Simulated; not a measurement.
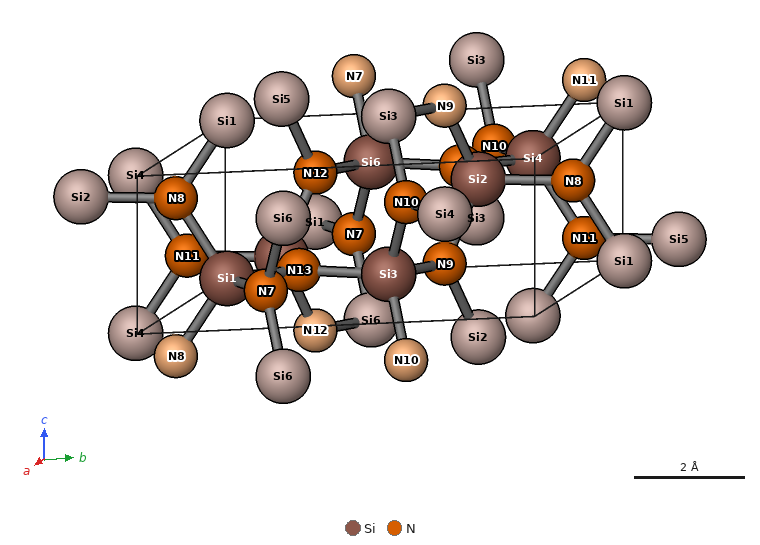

Figure 1. The structure as given in the input (ball-and-stick view of the cell of the calculation, seen slightly off an axis; neighbours outside the cell are drawn fainter; atoms are numbered from 1 in the order of the input). Near neighbours in the crystal (not all of them lie inside the picture): Si has 4 N at 1.73 to 1.74 Å; N has 3 Si at 1.73 to 1.74 Å.

## Run report: Si3N4, geometry relaxation (part 1 of 2)

System: Si3N4 (P6₃/m, 14 atoms in the cell).
Method: DFT, r2SCAN, plane-wave PAW, default files, scalar-relativistic, no spin polarisation.

The structure derives from an entry of the Crystallography Open Database. It belongs to a series of runs on one base structure; here: functional r2SCAN, ions relaxed at fixed cell. Figures and captions count atoms from 1; the log counts them from 0 in places.

## The program's output
```
Warning: output.stress: scf.convergence.dr2_threshold = 1e-7 eV (the SCF's general default) is looser than the 1.4e-9 eV advised for a printed stress (1e-10 eV for each atom of the cell: 14). What an SCF threshold leaves in a stress goes as its square root, and in the free energy as the threshold itself, and one threshold admits the most on a small cell: of the crystals measured, under no hybrid functional and no lock of the moments, on runs that ended without the residual-converged pass, on stresses that held no estimate of that error, the worst erred by over 100 MPa in a component at 1e-7 eV an atom and by under 5 at 1e-10. Every solve of this run answers to scf.convergence.dr2_threshold, and the tensor of one is reported: a single SCF on the reported geometry and on this run's grids (its basis.xc_grid and basis.ecutrho_ratio typed), with scf.convergence.dr2_threshold at 1.4e-9 eV or tighter, prints it and tightens no other solve. Else set scf.convergence.dr2_threshold to 1.4e-9 eV or tighter. The threshold is an SCF's pass mark: one that does not reach it within its budget of iterations ends unconverged, or closes short of it on a stop that the run arms, and scf.convergence.dr2_threshold's page says what that costs each kind of run
Engine: dft, aarch64-unknown-linux-gnu
Pseudopotentials: kind: paw
Pseudopotential: Si, paw, valence charge 4, recommended cutoff 500 eV (meta_gga), Si.paw
Pseudopotential: N, paw, valence charge 5, recommended cutoff 500 eV (meta_gga), N.paw
Functional definition: r2SCAN
  parameter k0 = 0.174
  parameter k1 = 0.065
  parameter a1 = 4.9479
  exchange = r2scan_x(k0 = k0, k1 = k1, a1 = a1)
  correlation = r2scan_c
Crystal: 14 atoms, lattice volume = 145.546 Å³
Basis set: ecut = 500 eV, 3695 PW (Γ), exchange–correlation on 240×240×96 points (64 copies of the dense FFT grid, shifted against one another)
Bands: 46, of which v1, the nominal top of the filled ones, is band 32 counted from 1 (31 counted from 0)
Symmetry: 12 space group operations
Space group: P63/m (ITA 176), of the structure as read, at distance tolerance 5.3e-5 Å
k-points: 24 of 160
Non-local potential: Si, projectors of the file, l = 0: 2, l = 1: 2, l = 2: 2
Non-local potential: N, projectors of the file, l = 0: 2, l = 1: 2, l = 2: 1
PAW form: soft (Blöchl's): semilocal exchange-correlation on the pseudo side does not see the compensation charge
PAW frozen core: Si, regenerated for the run's functional (the file was generated under x = pbe(κ = 0.804, μ = 0.2195149727645171), c = pbe(β = 0.06672455060314922))
PAW frozen core: N, regenerated for the run's functional (the file was generated under x = pbe(κ = 0.804, μ = 0.2195149727645171), c = pbe(β = 0.06672455060314922))
PAW one-centre angular grid: Si, 302 points (default); XC on 160 Gauss nodes
PAW one-centre angular grid: N, 302 points (default); XC on 160 Gauss nodes
Initial density: superposition of atomic densities (neutral atoms: chi_scale 0, normalization atom), corrected by the library's trained network
Initial wavefunctions: pseudopotential atomic-orbital guess
Functional: x = r2scan, c = r2scan; τ floored in thin density (d = 2e-4 eV/Å³)
SCF iter   1: F=—  HF=-6930.443614 eV  |F-HF|=—  |Δ(HF+E_count)|=         —  Δρ=7.84e-3  dr2=8.39e-2  dr2_τ=1.62e0  ethr=1.77e-3  ⟨swp⟩=7.2  Hψ=5701  notcnv=0  defer=18
preconditioner: auto → Resta (q_TF=auto, 2.379 Å⁻¹)  ε∞=3.6  [insulator: Δε(μ)=5.015 eV  Ē_g=15.391 eV  σ=0.010 eV  W_gap=1.00  n_scr=32 (ndim 8)  ℏωp=24.6 eV  f_vac=0.033  D(μ)=0.00/eV (n_scr^D=0)  ε∞_Penn≈3.6]
SCF iter   2: F=—  HF=-6930.855401 eV  |F-HF|=—  |Δ(HF+E_count)|=   4.12e-1  Δρ=5.62e-3  dr2=3.25e-2  dr2_τ=8.21e-4  ethr=1.31e-4  ⟨swp⟩=3.0  Hψ=2346  notcnv=0  defer=195
SCF iter   3: F=—  HF=-6930.851353 eV  |F-HF|=—  |Δ(HF+E_count)|=   4.05e-3  Δρ=8.30e-4  dr2=6.51e-4  dr2_τ=1.43e-4  ethr=5.07e-5  ⟨swp⟩=2.0  Hψ=1646  notcnv=0  defer=195
SCF iter   4: F=—  HF=-6930.851467 eV  |F-HF|=—  |Δ(HF+E_count)|=   1.14e-4  Δρ=1.91e-4  dr2=4.48e-5  dr2_τ=3.87e-6  ethr=1.02e-6  ⟨swp⟩=2.0  Hψ=1818  notcnv=0  defer=195
iter 5 did not close the SCF: its close was put off for the readings that it lacked (scf_convergence_deferred on its scf_iter line)
SCF iter   5: F=-6930.851470 eV  HF=-6930.851474 eV  |F-HF|=3.19e-6  |Δ(HF+E_count)|=   6.86e-6  Δρ=8.08e-5  dr2=7.93e-6  dr2_τ=1.26e-6  ethr=7.00e-8  ⟨swp⟩=2.0  Hψ=1671  notcnv=0  defer=195
SCF iter   6: F=-6930.851473 eV  HF=-6930.851473 eV  |F-HF|=7.41e-8  |Δ(HF+E_count)|=   1.62e-7  Δρ=2.43e-5  dr2=8.22e-7  dr2_τ=5.50e-8  ethr=1.24e-8  ⟨swp⟩=2.3  Hψ=3566  notcnv=0
SCF 1 converged in 6 iterations: F = -6930.851473 eV  dr2 = 8.22e-7
  greatest PAW one-centre occupation: 0.799 electrons in one spin orbital (limit 2), on the N atom at site 13 (counted from 0), in its partial waves of l = 0
relax step   1: F+E_penalty+E_count = -6930.85147333 eV  Δ(F+E_penalty+E_count) = +0.000e0 eV  max|allowed force component| = 4.266e-2 eV/Å  Δτ_max = 0.0000 Å  (6 SCF iters, dr2 threshold 1.00e-5 eV, accepted)
Initial density: handed on by an earlier stage of this run
Initial wavefunctions: those handed on with the density
iter 1 solved again at ethr=6.79e-7 eV; its pass at ethr=3.10e-3 eV (dr2=4.35e-4 eV) is discarded
SCF iter   1: F=—  HF=-6930.852297 eV  |F-HF|=—  |Δ(HF+E_count)|=         —  Δρ=6.47e-4  dr2=4.53e-4  dr2_τ=1.72e-3  ethr=6.79e-7  ⟨swp⟩=2.5  Hψ=3498  notcnv=0  defer=195
preconditioner: auto → Resta (q_TF=auto, 2.379 Å⁻¹)  ε∞=3.6  [insulator: Δε(μ)=4.995 eV  Ē_g=15.366 eV  σ=0.010 eV  W_gap=1.00  n_scr=32 (ndim 8)  ℏωp=24.6 eV  f_vac=0.035  D(μ)=0.00/eV (n_scr^D=0)  ε∞_Penn≈3.6]
SCF iter   2: F=—  HF=-6930.852312 eV  |F-HF|=—  |Δ(HF+E_count)|=   1.53e-5  Δρ=3.84e-4  dr2=1.47e-4  dr2_τ=3.40e-6  ethr=6.79e-7  ⟨swp⟩=2.5  Hψ=1611  notcnv=0  defer=195
SCF iter   3: F=—  HF=-6930.852302 eV  |F-HF|=—  |Δ(HF+E_count)|=   9.73e-6  Δρ=4.59e-5  dr2=1.72e-6  dr2_τ=3.00e-7  ethr=2.29e-7  ⟨swp⟩=2.0  Hψ=1524  notcnv=0  defer=195
SCF iter   4: F=—  HF=-6930.852160 eV  |F-HF|=—  |Δ(HF+E_count)|=   1.42e-4  Δρ=1.53e-5  dr2=2.16e-7  dr2_τ=4.62e-8  ethr=2.69e-9  ⟨swp⟩=2.0  Hψ=1669  notcnv=0  defer=195
SCF iter   5: F=-6930.852160 eV  HF=-6930.852160 eV  |F-HF|=1.84e-9  |Δ(HF+E_count)|=   9.45e-8  Δρ=4.00e-6  dr2=2.05e-8  dr2_τ=3.60e-9  ethr=1.56e-10  ⟨swp⟩=4.7  Hψ=3632  notcnv=0
SCF 2 converged in 5 iterations: F = -6930.852160 eV  dr2 = 2.05e-8
relax step   2: F+E_penalty+E_count = -6930.85216022 eV  Δ(F+E_penalty+E_count) = -6.869e-4 eV  max|allowed force component| = 2.893e-2 eV/Å  Δτ_max = 0.0036 Å  (5 SCF iters, accepted)
SCF iter   1: F=—  HF=-6930.852450 eV  |F-HF|=—  |Δ(HF+E_count)|=         —  Δρ=4.31e-4  dr2=1.79e-4  dr2_τ=6.72e-4  ethr=3.64e-6  ⟨swp⟩=3.0  Hψ=2538  notcnv=0  defer=195
preconditioner: auto → Resta (q_TF=auto, 2.379 Å⁻¹)  ε∞=3.6  [insulator: Δε(μ)=4.996 eV  Ē_g=15.367 eV  σ=0.010 eV  W_gap=1.00  n_scr=32 (ndim 8)  ℏωp=24.6 eV  f_vac=0.034  D(μ)=0.00/eV (n_scr^D=0)  ε∞_Penn≈3.6]
SCF iter   2: F=—  HF=-6930.852485 eV  |F-HF|=—  |Δ(HF+E_count)|=   3.52e-5  Δρ=2.58e-4  dr2=5.84e-5  dr2_τ=1.48e-6  ethr=2.80e-7  ⟨swp⟩=2.0  Hψ=1933  notcnv=0  defer=195
SCF iter   3: F=—  HF=-6930.852354 eV  |F-HF|=—  |Δ(HF+E_count)|=   1.31e-4  Δρ=3.81e-5  dr2=1.37e-6  dr2_τ=3.69e-7  ethr=9.13e-8  ⟨swp⟩=2.0  Hψ=1492  notcnv=0  defer=195
SCF iter   4: F=—  HF=-6930.852354 eV  |F-HF|=—  |Δ(HF+E_count)|=   7.85e-8  Δρ=1.30e-5  dr2=1.33e-7  dr2_τ=1.98e-8  ethr=2.15e-9  ⟨swp⟩=2.0  Hψ=1657  notcnv=0  defer=195
SCF iter   5: F=-6930.852354 eV  HF=-6930.852354 eV  |F-HF|=2.11e-9  |Δ(HF+E_count)|=   8.36e-8  Δρ=3.51e-6  dr2=1.34e-8  dr2_τ=2.18e-9  ethr=1.56e-10  ⟨swp⟩=4.1  Hψ=3431  notcnv=0
SCF 3 converged in 5 iterations: F = -6930.852354 eV  dr2 = 1.34e-8
relax step   3: F+E_penalty+E_count = -6930.85235398 eV  Δ(F+E_penalty+E_count) = -1.938e-4 eV  max|allowed force component| = 6.576e-3 eV/Å  Δτ_max = 0.0028 Å  (5 SCF iters, accepted)
NSCF: frozen V_eff on 24 k-points
the band table was solved once a step of the walk had ended and its energy, with any forces and stress, was formed, with the checks that follow a solve (6478 applications of the Hamiltonian). They found nothing against the state; the energy, forces and stress were not computed again (output.eigenvalues in the input reference)
iter 1 solved again at ethr=2.08e-11 eV; its pass at ethr=3.10e-3 eV (dr2=1.33e-8 eV) is discarded
SCF iter   1: F=—  HF=-6930.852354 eV  |F-HF|=—  |Δ(HF+E_count)|=         —  Δρ=3.51e-6  dr2=1.34e-8  dr2_τ=2.18e-9  ethr=2.08e-11  ⟨swp⟩=1.0  Hψ=3192  notcnv=0
preconditioner: auto → Resta (q_TF=auto, 2.379 Å⁻¹)  ε∞=3.6  [insulator: Δε(μ)=4.994 eV  Ē_g=15.366 eV  σ=0.010 eV  W_gap=1.00  n_scr=32 (ndim 8)  ℏωp=24.6 eV  f_vac=0.034  D(μ)=0.00/eV (n_scr^D=0)  ε∞_Penn≈3.6]
SCF iter   2: F=-6930.852354 eV  HF=-6930.852354 eV  |F-HF|=2.47e-9  |Δ(HF+E_count)|=   2.26e-9  Δρ=1.89e-6  dr2=3.73e-9  dr2_τ=2.30e-10  ethr=2.08e-11  ⟨swp⟩=3.1  Hψ=2729  notcnv=0
SCF 4 converged in 2 iterations: F = -6930.852354 eV  dr2 = 3.73e-9
```

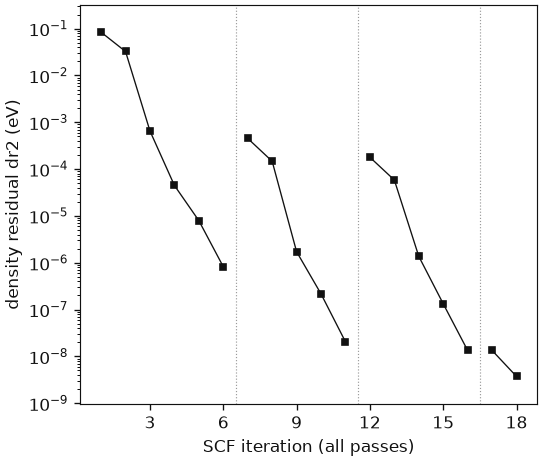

Figure 2. Convergence of the self-consistent field: density residual dr2 against the SCF iteration. Dotted lines part the SCF passes that the log prints in full.

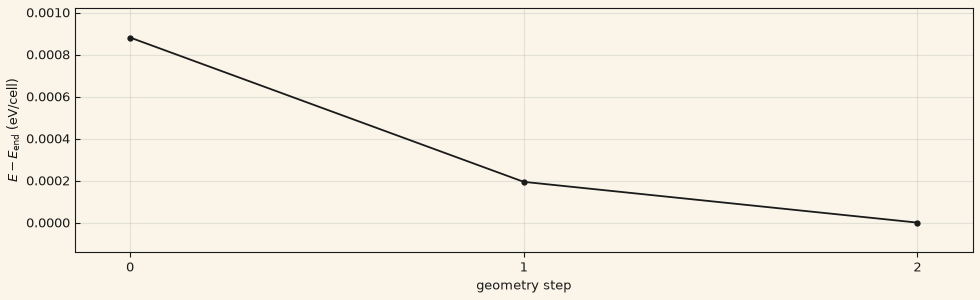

Figure 3. Progress of the relaxation, step by step (the first geometry is step 0 here and step 1 in the log). The largest moves, 0.006 Å, are those of Si1, Si2, Si3, Si4, Si5 and Si6. By element the largest moves are Si 0.006 Å, N 0.006 Å. The cell doesn't change. The space group stays P6_3/m (No. 176). Over 2 geometry steps the energy falls by 0.9 meV per cell of the calculation. The largest force component goes from 0.043 to 0.0066 eV/Å. (Atoms are counted from 1 in the order of the input.)

```
NSCF: frozen V_eff on 24 k-points
the band table was solved once a step of the walk had ended and its energy, with any forces and stress, was formed, with the checks that follow a solve (4680 applications of the Hamiltonian). They found nothing against the state; the energy, forces and stress were not computed again (output.eigenvalues in the input reference)
SCF converged after 2 iterations
Free energy (F): -6930.852354 eV
Harris-Foulkes:  -6930.852354 eV  (|F-HF|=2.47e-9)
Internal energy: -6930.852354 eV  (E = F + TS)
E sigma→0 (E₀):  -6930.852354 eV
Fermi energy:    10.544130 eV
--- Per-component energies (eV) ---
  E_band       = 28.656908
  E_kinetic    = 1360.377470
  E_local      = -2150.875554  (includes V_loc(G=0)·N_el)
  E_nonlocal   = 499.183276
  E_hartree    = 724.233925
  E_xc         = -804.497360
  E_vxc        = -1003.543437  (∫ρ·V_xc dr)
  E_paw        = -4153.312017  (= ΣΔE_a)
  E_vpaw       = -178.974180  (= ΣTr[D̂ρ^β])
  E_aug_tail   = 0.000167  (compensation charges beyond the density's cutoff)
  E_vtau       = 54.021432  (kinetic-family band-sum trace: ∫τ·v_τ [+ j·A + Jᵃ·Aᵃ] dr)
  E_ewald      = -2405.267145
  E_core_change = -0.695115  (= ΣΔE_core)
  E_smearing   = -0.000000  (= −TS)
  E_closure    = -0.000000  (closes the sum)
  Σ components = -6930.852354   (vs F -6930.852354, Δ=0.00e0)
--- Forces (eV/Å), atoms counted from 1 ---
  atom   1  Si     0.00310955     0.00577731    -0.00000000
  atom   2  Si    -0.00344852     0.00558161     0.00000000
  atom   3  Si    -0.00655807    -0.00019571     0.00000000
  atom   4  Si    -0.00310955    -0.00577731     0.00000000
  atom   5  Si     0.00344852    -0.00558161     0.00000000
  atom   6  Si     0.00655807     0.00019571    -0.00000000
  atom   7  N     -0.00651446    -0.00187510     0.00000000
  atom   8  N     -0.00163335    -0.00657924     0.00000000
  atom   9  N      0.00488112    -0.00470414     0.00000000
  atom  10  N      0.00651446     0.00187510    -0.00000000
  atom  11  N      0.00163335     0.00657924    -0.00000000
  atom  12  N     -0.00488112     0.00470414    -0.00000000
  atom  13  N      0.00000000    -0.00000000    -0.00000000
  atom  14  N     -0.00000000     0.00000000     0.00000000
  max |Σ_I F_I| component: 1.73e-18 eV/Å
--- Stress (GPa, compression-positive) ---
        0.071481       0.000007       0.000000
       -0.000007       0.071481       0.000000
        0.000000       0.000000      -0.058732
  P = ⅓ Tr σ = 0.0281 GPa (0.281 kbar)
```

The run behind this (14 atoms in its input) took 42 s on 4 threads of Arm Neoverse N1, with a peak memory of 1 GiB. Command: `dft run input.yaml --threads 4 --pin off --max-ram 8192MiB --backend cpu --events-out ev --progress --plain --runs-dir out`. The host was shared, and the program was a development build.
